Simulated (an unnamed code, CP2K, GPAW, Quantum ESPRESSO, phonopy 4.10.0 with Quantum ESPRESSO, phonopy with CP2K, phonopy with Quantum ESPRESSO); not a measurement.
## HfB2 (P6/mmm): modes at Γ in several programs

Wanted: relaxed cell and Γ modes of HfB2 (P6/mmm), from more than one program.

Method: DFT PBE, plane waves, GBRV ultrasoft pseudopotentials (first level), in Quantum ESPRESSO 7.5.

## Step 1: Set-up

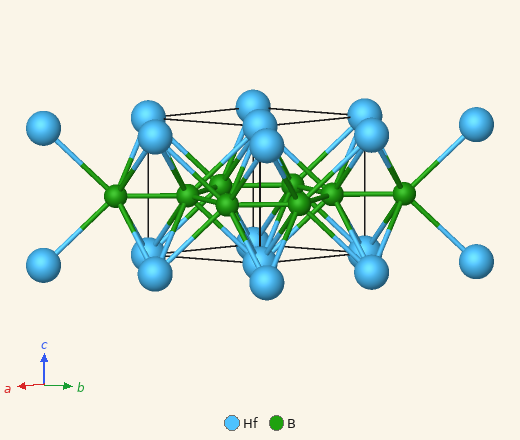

Start, viewed from a free direction; hafnium blue, boron green. 2×2×1 cells are drawn. Some periodic images of atoms are drawn too.

Structure file:

```cif
data_structure
_symmetry_space_group_name_H-M 'P 1'
_symmetry_Int_Tables_number 1
_cell_length_a 3.1400
_cell_length_b 3.1400
_cell_length_c 3.4800
_cell_angle_alpha 90.000
_cell_angle_beta 90.000
_cell_angle_gamma 120.000
_cell_volume 29.71
loop_
_atom_site_label
_atom_site_type_symbol
_atom_site_fract_x
_atom_site_fract_y
_atom_site_fract_z
_atom_site_occupancy
Hf1 Hf 0.00000 0.00000 0.00000 1
B2 B 0.33333 0.66667 0.50000 1
B3 B 0.66667 0.33333 0.50000 1
```

## Step 2: A first look

A cheap run with smearing and empty bands tells whether the crystal has a gap, which sets the smearing width and the k meshes later on.

This step: DFT PBE, scalar-relativistic, plane waves, PAW; PAW set soft_1 (unnamed code).

input.yaml

```yaml
crystal:
  lattice:
    - [3.14, 0.0, 0.0]
    - [-1.57, 2.71931977, 0.0]
    - [0.0, 0.0, 3.48]
  atoms:
    - { symbol: Hf, position: [0.0, 0.0, 0.0] }
    - { symbol: B, position: [0.33333333, 0.66666667, 0.5] }
    - { symbol: B, position: [0.66666667, 0.33333333, 0.5] }
kpoints:
  mp_grid: { grid: [6, 6, 6] }
hamiltonian:
  xc: pbe
  pseudopotentials: { kind: paw, paw: { folder: soft_1 } }
scf:
  occupations: { method: gaussian, width: 0.1 }
output:
  forces: true
  stress: true
  eigenvalues: true
```

The run is started by

```bash
$ dft run input.yaml --threads 4 --pin off --max-ram 9216MiB --backend cpu --events-out ev --progress --plain --runs-dir out
```

Numbers of over 12 decimals in the logs are rounded to 6 here.

The program printed:

```text
Engine: dft, aarch64-unknown-linux-gnu
Pseudopotentials: kind: paw
Pseudopotential: Hf, paw, valence charge 26, recommended cutoff 420 eV (normal), soft_1/Hf.paw
Pseudopotential: B, paw, valence charge 3, recommended cutoff 420 eV (normal), soft_1/B.paw
Functional definition: PBE
  parameter kappa = 0.804
  parameter beta = 0.066725
  exchange = pbe_x(kappa = kappa, mu = beta*pi^2/3)
  correlation = pbe_c(beta = beta)
Crystal: 3 atoms, lattice volume = 29.715 Å³
Basis set: ecut = 420 eV, 563 PW (Γ), exchange–correlation on 48×48×48 points (8 copies of the dense FFT grid, shifted against one another)
Bands: 20, of which v1, the nominal top of the filled ones, is band 16 counted from 1 (15 counted from 0)
Symmetry: 24 space group operations
Space group: P6/mmm (ITA 191), of the structure as read, at distance tolerance 3.1e-5 Å
k-points: 28 of 216
[...]
E_ewald      = -5127.002567
  E_smearing   = -0.005095  (= −TS)
  E_closure    = -0.000000  (closes the sum)
  Σ components = -16037.005174   (vs F -16037.005174, Δ=0.00e0)
--- Forces (eV/Å), atoms counted from 1 ---
  atom   1  Hf    -0.00000000     0.00000000     0.00000000
  atom   2  B      0.00000000    -0.00000000     0.00000000
  atom   3  B      0.00000000     0.00000000     0.00000000
  max |Σ_I F_I| component: 5.55e-17 eV/Å
--- Stress (GPa, compression-positive) ---
        2.367645       0.000000      -0.000000
        0.000000       2.367645      -0.000000
       -0.000000      -0.000000       0.005051
  P = ⅓ Tr σ = 1.5801 GPa (15.801 kbar)
--- Band table (eV; the first three rows and the last of 28) ---
  k-point 0: bands = [... 12 lower, 16.1751, 16.2691, 16.2691, 16.4359, 23.1850, 23.1850, 23.8250, 23.8250]
  k-point 1: bands = [... 12 lower, 14.1420, 16.5517, 16.5517, 18.3363, 21.3684, 21.3684, 22.9603, 22.9603]
  k-point 2: bands = [... 12 lower, 12.0240, 17.3290, 17.3290, 19.9633, 19.9633, 20.2914, 21.2559, 21.2559]
  k-point 27: bands = [... 12 lower, 10.0705, 13.6684, 16.0168, 16.0168, 23.6225, 24.6030, 26.0844, 26.0844]
[key lines of the parts left out:]
SCF converged after 7 iterations
Free energy (F): -16037.005174 eV
Fermi energy:    18.797277 eV
```

Elapsed: 0.41 s, on 4 threads of Arm Neoverse V2, shared host; peak memory 0.29 GiB.

Numbers from this step:

```
pressure          : 1.580 GPa
volume per atom   : 9.905 Å³
gap on the k-mesh : 0 eV
```

No gap opens on this mesh, so smearing is kept; the start stands at 1.6 GPa.

## Step 3: The level's own cell, Quantum ESPRESSO PBE

A level has its own equilibrium cell, which is sought here; levels that aren't relaxed below take the first one's cell. Plane waves with GBRV ultrasoft potentials: the basis doesn't move with the atoms and converges with the cutoff.

This step: DFT PBE, plane waves, GBRV ultrasoft pseudopotentials (Quantum ESPRESSO 7.5).

relax.py

```python
import os
import numpy as np
from ase.io import read, write
from ase.calculators.espresso import Espresso, EspressoProfile
from ase.constraints import FixSymmetry
from ase.optimize import BFGS
from ase.filters import FrechetCellFilter

def calculator(label):
    return Espresso(profile=EspressoProfile(command='mpirun -n 4 pw.x -nk 4', pseudo_dir=os.path.abspath('pseudo')), directory=label,
                    pseudopotentials={'Hf': 'Hf.upf', 'B': 'B.upf'}, kpts=(15, 15, 12),
                    input_data=dict(ecutwfc=54.0, ecutrho=324.0, occupations='smearing', smearing='fd', degauss=0.00735, conv_thr=1e-10,
                                    mixing_beta=0.7, electron_maxstep=200, tprnfor=True, tstress=True))

atoms = read('POSCAR')
atoms.set_constraint(FixSymmetry(atoms, symprec=1e-3))
atoms.calc = calculator('relax')
opt = BFGS(FrechetCellFilter(atoms), trajectory='relax.traj')
if not opt.run(fmax=0.002, steps=80):
    raise RuntimeError('relaxation not converged')
print('cell', atoms.cell.cellpar().round(4), 'volume per atom', round(atoms.get_volume() / len(atoms), 4))
```

POSCAR

```
Hf B 
 1.0000000000000000
     3.1400000000000001    0.0000000000000000    0.0000000000000000
    -1.5700000000000001    2.7193197699999998    0.0000000000000000
     0.0000000000000000    0.0000000000000000    3.4800000000000000
 Hf  B  
   1   2
Direct
  0.0000000000000000  0.0000000000000000  0.0000000000000000
  0.3333333300000000  0.6666666700000000  0.4999999999999999
  0.6666666700000001  0.3333333300000000  0.4999999999999999
```

The run is started by

```bash
$ python relax.py
```

The program printed:

```text
[clock times left out]
Step          Energy          fmax
BFGS:    0    -2339.839822        0.129120
BFGS:    1    -2339.840269        0.105013
BFGS:    2    -2339.841015        0.016546
BFGS:    3    -2339.841024        0.014065
BFGS:    4    -2339.841051        0.000650
cell [  3.1449   3.1449   3.4931  90.      90.     120.    ] volume per atom 9.9729
```

Relaxation path:

```csv
step,energy less that of the first step (eV),volume (Å³)
1,0.0000,29.71
2,-0.0004,29.76
3,-0.0012,29.92
4,-0.0012,29.92
5,-0.0012,29.92
```

```csv
"conventional cell, symmetrised",before,after,change
a (Å),3.140,3.145,+0.2 %
b (Å),3.140,3.145,+0.2 %
c (Å),3.480,3.493,+0.4 %
volume (Å³/atom),9.90,9.97,+0.7 %
```

Final coordinates:

```cif
data_structure
_symmetry_space_group_name_H-M 'P 1'
_symmetry_Int_Tables_number 1
_cell_length_a 3.1449
_cell_length_b 3.1449
_cell_length_c 3.4931
_cell_angle_alpha 90.000
_cell_angle_beta 90.000
_cell_angle_gamma 120.000
_cell_volume 29.92
loop_
_atom_site_label
_atom_site_type_symbol
_atom_site_fract_x
_atom_site_fract_y
_atom_site_fract_z
_atom_site_occupancy
Hf1 Hf 0.00000 0.00000 0.00000 1
B2 B 0.33333 0.66667 0.50000 1
B3 B 0.66667 0.33333 0.50000 1
```

Numbers from this step:

```
volume per atom : 9.973 Å³
```

The cutoff is raised for this step, since the stress converges more slowly than the forces and a low one would shrink the cell.

## Step 4: Forces on displaced atoms, Quantum ESPRESSO PBE (own cell)

At the zone centre all cells move alike, so single atoms of the unit cell are moved, by 0.02 Å along the few directions that symmetry leaves unlike.

forces.py

```python
import os
import numpy as np
from ase.io import read, write
from ase.calculators.espresso import Espresso, EspressoProfile
from glob import glob

def calculator(label):
    return Espresso(profile=EspressoProfile(command='mpirun -n 4 pw.x -nk 4', pseudo_dir=os.path.abspath('pseudo')), directory=label,
                    pseudopotentials={'Hf': 'Hf.upf', 'B': 'B.upf'}, kpts=(15, 15, 12),
                    input_data=dict(ecutwfc=40.0, ecutrho=240.0, occupations='smearing', smearing='fd', degauss=0.00735, conv_thr=1e-10,
                                    mixing_beta=0.7, electron_maxstep=200, tprnfor=True, tstress=False))

forces = []
for name in sorted(glob('POSCAR-*')):
    atoms = read(name, format='vasp')
    atoms.calc = calculator(name.replace('POSCAR', 'disp'))
    forces.append(atoms.get_forces())
    print(name, 'energy', round(atoms.get_potential_energy(), 6), 'eV  largest force', round(float(abs(forces[-1]).max()), 5), 'eV/A', flush=True)
np.save('forces.npy', np.array(forces))
```

POSCAR

```
Hf B 
 1.0000000000000000
     3.1448646374917479    0.0000000000000000    0.0000000000000000
    -1.5724323187458742    2.7235326675311935    0.0000000000000000
     0.0000000000000000    0.0000000000000000    3.4930745999999999
 Hf  B  
   1   2
Direct
  0.0000000000000000  0.0000000000000000  0.0000000000000000
  0.3333333333333332  0.6666666666666665  0.5000000000000000
  0.6666666666666666  0.3333333333333333  0.5000000000000000
```

displace.py

```python
import phonopy
from phonopy.interface.calculator import read_crystal_structure, write_supercells_with_displacements

cell, info = read_crystal_structure('POSCAR', interface_mode='vasp')
ph = phonopy.Phonopy(cell, supercell_matrix=[1, 1, 1], primitive_matrix='P')
ph.generate_displacements(distance=0.02)
write_supercells_with_displacements('vasp', ph.supercell, ph.supercells_with_displacements)
ph.save('phonopy_disp.yaml')
print(len(ph.supercells_with_displacements), 'displaced supercells of', len(ph.supercell), 'atoms')
```

The run is started by

```bash
$ python displace.py
$ python forces.py
```

The program printed:

```text
POSCAR-001 energy -2339.817692 eV  largest force 0.2251 eV/A
POSCAR-002 energy -2339.818066 eV  largest force 0.21588 eV/A
```

Hardware: 4 MPI ranks.

The largest force component is 0.23 eV/Å. The forces are taken at 40 Ry, well under the cutoff of the relaxation, so they carry a larger basis error.

## Step 5: Force constants by phonopy, Quantum ESPRESSO PBE (own cell)

Forces over shifts give the constants, symmetry fills in the rest, and the drift of the forces is removed so that the acoustic modes vanish at Γ.

phonons.py

```python
import numpy as np
import phonopy

ph = phonopy.load('phonopy_disp.yaml', produce_fc=False, is_nac=False)
f = np.load('forces.npy')
ph.forces = f - f.mean(axis=1, keepdims=True)
ph.produce_force_constants()
ph.symmetrize_force_constants()
ph.run_qpoints([[0, 0, 0]])
print('THz', np.round(ph.qpoints.frequencies[0], 3))
ph.set_irreps([0, 0, 0], degeneracy_tolerance=0.05)
ph.show_irreps()
```

The run is started by

```bash
$ python phonons.py
```

The program printed:

```text
THz [ 0.     0.     0.    13.102 13.102 13.853 16.222 23.993 23.993]

-------------------------------
  Irreducible representations
-------------------------------
q-point: [0. 0. 0.]
Point group: 6/mmm
Point group at q-point: 6/mmm

Original rotation matrices:

     1         2         3         4         5         6
 --------  --------  --------  --------  --------  --------
  1  0  0  -1  0  0   1 -1  0  -1  1  0   0 -1  0   0  1  0
  0  1  0   0 -1  0   1  0  0  -1  0  0   1 -1  0  -1  1  0
  0  0  1   0  0 -1   0  0  1   0  0 -1   0  0  1   0  0 -1

     7         8         9        10        11        12
 --------  --------  --------  --------  --------  --------
 -1  0  0   1  0  0  -1  1  0   1 -1  0   0  1  0   0 -1  0
  0 -1  0   0  1  0  -1  0  0   1  0  0  -1  1  0   1 -1  0
  0  0  1   0  0 -1   0  0  1   0  0 -1   0  0  1   0  0 -1

    13        14        15        16        17        18
 --------  --------  --------  --------  --------  --------
  0 -1  0   0  1  0  -1  0  0   1  0  0  -1  1  0   1 -1  0
 -1  0  0   1  0  0  -1  1  0   1 -1  0   0  1  0   0 -1  0
  0  0 -1   0  0  1   0  0 -1   0  0  1   0  0 -1   0  0  1

    19        20        21        22        23        24
 --------  --------  --------  --------  --------  --------
  0  1  0   0 -1  0   1  0  0  -1  0  0   1 -1  0  -1  1  0
  1  0  0  -1  0  0   1 -1  0  -1  1  0   0 -1  0   0  1  0
  0  0 -1   0  0  1   0  0 -1   0  0  1   0  0 -1   0  0  1

Transformation matrix:

 1.000  0.000  0.000
 0.000  1.000  0.000
 0.000  0.000  1.000

Rotation matrices after transformation matrix:

     E         i        C6        S3        C3        S6
 --------  --------  --------  --------  --------  --------
  1  0  0  -1  0  0   1 -1  0  -1  1  0   0 -1  0   0  1  0
  0  1  0   0 -1  0   1  0  0  -1  0  0   1 -1  0  -1  1  0
  0  0  1   0  0 -1   0  0  1   0  0 -1   0  0  1   0  0 -1

    C2        sgh       C3        S6        C6        S3
 --------  --------  --------  --------  --------  --------
 -1  0  0   1  0  0  -1  1  0   1 -1  0   0  1  0   0 -1  0
  0 -1  0   0  1  0  -1  0  0   1  0  0  -1  1  0   1 -1  0
  0  0  1   0  0 -1   0  0  1   0  0 -1   0  0  1   0  0 -1

   C2''       sgv       C2'       sgd      C2''       sgv
 --------  --------  --------  --------  --------  --------
  0 -1  0   0  1  0  -1  0  0   1  0  0  -1  1  0   1 -1  0
 -1  0  0   1  0  0  -1  1  0   1 -1  0   0  1  0   0 -1  0
  0  0 -1   0  0  1   0  0 -1   0  0  1   0  0 -1   0  0  1

    C2'       sgd      C2''       sgv       C2'       sgd
 --------  --------  --------  --------  --------  --------
  0  1  0   0 -1  0   1  0  0  -1  0  0   1 -1  0  -1  1  0
  1  0  0  -1  0  0   1 -1  0  -1  1  0   0 -1  0   0  1  0
  0  0 -1   0  0  1   0  0 -1   0  0  1   0  0 -1   0  0  1

Character table:

  1 (   0.000): Not found. Try adjusting tolerance value in IRREPS.
    ( 3,   0.0) ( 3, 180.0) ( 2,   0.0) ( 2, 180.0) ( 0,   0.0) ( 0,   0.0)
    ( 1, 180.0) ( 1,   0.0) ( 0,   0.0) ( 0,   0.0) ( 2,   0.0) ( 2, 180.0)
    ( 1, 180.0) ( 1,   0.0) ( 1, 180.0) ( 1,   0.0) ( 1, 180.0) ( 1,   0.0)
    ( 1, 180.0) ( 1,   0.0) ( 1, 180.0) ( 1,   0.0) ( 1, 180.0) ( 1,   0.0)

  4 (  13.102): E1u
    ( 2,   0.0) ( 2, 180.0) ( 1,   0.0) ( 1, 180.0) ( 1, 180.0) ( 1,   0.0)
    ( 2, 180.0) ( 2,   0.0) ( 1, 180.0) ( 1,   0.0) ( 1,   0.0) ( 1, 180.0)
    ( 0,   0.0) ( 0,   0.0) ( 0,   0.0) ( 0,   0.0) ( 0,   0.0) ( 0,   0.0)
    ( 0,   0.0) ( 0,   0.0) ( 0,   0.0) ( 0,   0.0) ( 0,   0.0) ( 0,   0.0)

  6 (  13.853): A2u
    ( 1,   0.0) ( 1, 180.0) ( 1,   0.0) ( 1, 180.0) ( 1,   0.0) ( 1, 180.0)
    ( 1,   0.0) ( 1, 180.0) ( 1,   0.0) ( 1, 180.0) ( 1,   0.0) ( 1, 180.0)
    ( 1, 180.0) ( 1,   0.0) ( 1, 180.0) ( 1,   0.0) ( 1, 180.0) ( 1,   0.0)
    ( 1, 180.0) ( 1,   0.0) ( 1, 180.0) ( 1,   0.0) ( 1, 180.0) ( 1,   0.0)

  7 (  16.222): B1g
    ( 1,   0.0) ( 1,   0.0) ( 1, 180.0) ( 1, 180.0) ( 1,   0.0) ( 1,   0.0)
    ( 1, 180.0) ( 1, 180.0) ( 1,   0.0) ( 1,   0.0) ( 1, 180.0) ( 1, 180.0)
    ( 1, 180.0) ( 1, 180.0) ( 1,   0.0) ( 1,   0.0) ( 1, 180.0) ( 1, 180.0)
    ( 1,   0.0) ( 1,   0.0) ( 1, 180.0) ( 1, 180.0) ( 1,   0.0) ( 1,   0.0)

  8 (  23.993): E2g
    ( 2,   0.0) ( 2,   0.0) ( 1, 180.0) ( 1, 180.0) ( 1, 180.0) ( 1, 180.0)
    ( 2,   0.0) ( 2,   0.0) ( 1, 180.0) ( 1, 180.0) ( 1, 180.0) ( 1, 180.0)
    ( 0,   0.0) ( 0,   0.0) ( 0,   0.0) ( 0,   0.0) ( 0,   0.0) ( 0,   0.0)
    ( 0,   0.0) ( 0,   0.0) ( 0,   0.0) ( 0,   0.0) ( 0,   0.0) ( 0,   0.0)
```

Numbers from this step:

* highest optical zone-centre mode (no LO-TO term): 800.3 cm⁻¹
* lowest optical zone-centre mode: 437.0 cm⁻¹

No LO-TO term; unit eigenvectors of the mass-weighted matrix. The modes at Γ (shares of kinetic energy by element, %):

```csv
mode,frequency (cm⁻¹),Hf %,B %
1,0.0,89,11
2,0.0,89,11
3,0.0,89,11
4,437.0,11,89
5,437.0,11,89
6,462.1,11,89
7,541.1,0,100
8,800.3,0,100
9,800.3,0,100
```

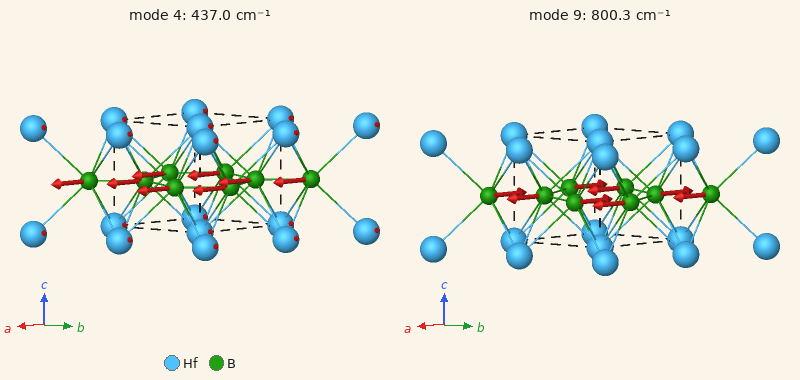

Displacement patterns of modes 4 and 9 at Γ; arrows are exaggerated. 2×2×1 cells are drawn. Some periodic images of atoms are drawn too.

The lowest optical mode at Γ lies at 437 cm⁻¹.

## Step 6: Displaced cells, GPAW PBE dzp

Atomic orbitals (dzp) on a grid make a smaller and less complete basis than plane waves.

This step: DFT PBE, scalar-relativistic, numerical atomic orbitals (dzp), GPAW PAW setups (GPAW 26.7.0).

forces.py

```python
import os
import numpy as np
from ase.io import read, write
from gpaw import GPAW, FermiDirac
from glob import glob
from ase.parallel import parprint, world

def calculator(label):
    return GPAW(mode='lcao', basis='dzp', h=0.14, xc='PBE', kpts={'size': (15, 15, 12), 'gamma': True},
                occupations=FermiDirac(0.1), convergence={'density': 1e-7}, maxiter=200, txt=label + '.txt')

forces = []
for name in sorted(glob('POSCAR-*')):
    atoms = read(name, format='vasp')
    atoms.calc = calculator(name.replace('POSCAR', 'disp'))
    forces.append(atoms.get_forces())
    parprint(name, 'energy', round(atoms.get_potential_energy(), 6), 'eV  largest force', round(float(abs(forces[-1]).max()), 5), 'eV/A', flush=True)
if world.rank == 0:
    np.save('forces.npy', np.array(forces))
```

POSCAR is that of step 4.

displace.py is that of step 4.

The run is started by

```bash
$ python displace.py
$ mpirun -n 4 gpaw python forces.py
```

The program printed:

```text

```

The run was cut off at its time limit.

The time allotted to this level ran out, so this level gives no phonons.

## Step 7: Displaced cells, CP2K PBE DZVP-MOLOPT-SR-GTH

Gaussian orbitals (DZVP-MOLOPT-SR-GTH) carry the states and a plane-wave grid the density; both limit the forces.

This step: DFT PBE, Gaussian and plane waves, DZVP-MOLOPT-SR-GTH basis, GTH pseudopotentials (CP2K 2026.2).

forces.py

```python
import os
import numpy as np
from ase.io import read, write
from ase.units import Rydberg
from ase.calculators.cp2k import CP2K
from glob import glob

INP = '''&FORCE_EVAL
 &DFT
  &XC
   &XC_FUNCTIONAL PBE
   &END
  &END
  &MGRID
   REL_CUTOFF 60
  &END
  &QS
   EPS_DEFAULT 1E-12
  &END
  &KPOINTS
   SCHEME MONKHORST-PACK 15 15 12
   GAMMA_CENTERED T
  &END
  &SCF
   EPS_SCF 2E-8
   SCF_GUESS ATOMIC
   ADDED_MOS 8
   &DIAGONALIZATION
   &END
   &MIXING
    METHOD BROYDEN_MIXING
    ALPHA 0.2
    NBUFFER 10
   &END
   &SMEAR
    METHOD FERMI_DIRAC
    ELECTRONIC_TEMPERATURE 1160
   &END
  &END
 &END
&END'''

def calculator(label):
    return CP2K(command='mpirun -n 4 cp2k.psmp -s', label=label, xc=None, basis_set='DZVP-MOLOPT-SR-GTH', basis_set_file='BASIS_MOLOPT',
                potential_file='GTH_POTENTIALS', pseudo_potential='GTH-PBE', cutoff=800 * Rydberg, max_scf=200,
                stress_tensor=False, print_level='MEDIUM', inp=INP)

forces = []
for name in sorted(glob('POSCAR-*')):
    atoms = read(name, format='vasp')
    atoms.calc = calculator(name.replace('POSCAR', 'disp'))
    forces.append(atoms.get_forces())
    print(name, 'energy', round(atoms.get_potential_energy(), 6), 'eV  largest force', round(float(abs(forces[-1]).max()), 5), 'eV/A', flush=True)
    atoms.calc.close()
np.save('forces.npy', np.array(forces))
```

POSCAR is that of step 6.

displace.py is that of step 6.

The run is started by

```bash
$ python displace.py
$ python forces.py
```

The program printed:

```text
POSCAR-001 energy -1497.423248 eV  largest force 0.21633 eV/A
POSCAR-002 energy -1497.423583 eV  largest force 0.21499 eV/A
```

Numbers from this step:

```yaml
net_force_left_over_by_displaced_cell: 0.00452, 5.00e-5 eV/Å
```

The largest force component is 0.22 eV/Å.

(Part 1 of 2 ends here.)

[Host names and launcher messages were left out of these logs when they were recorded.]

[Logs are printed without paths, hosts, clocks, repeated set-up lines and the standing remarks that a program may print on its own settings, such as how far it seeks lower states.]

[Hosts, paths, dates, database ids (printed as entryN), source tags and the programs' standing remarks are cut or masked in the printed files.]
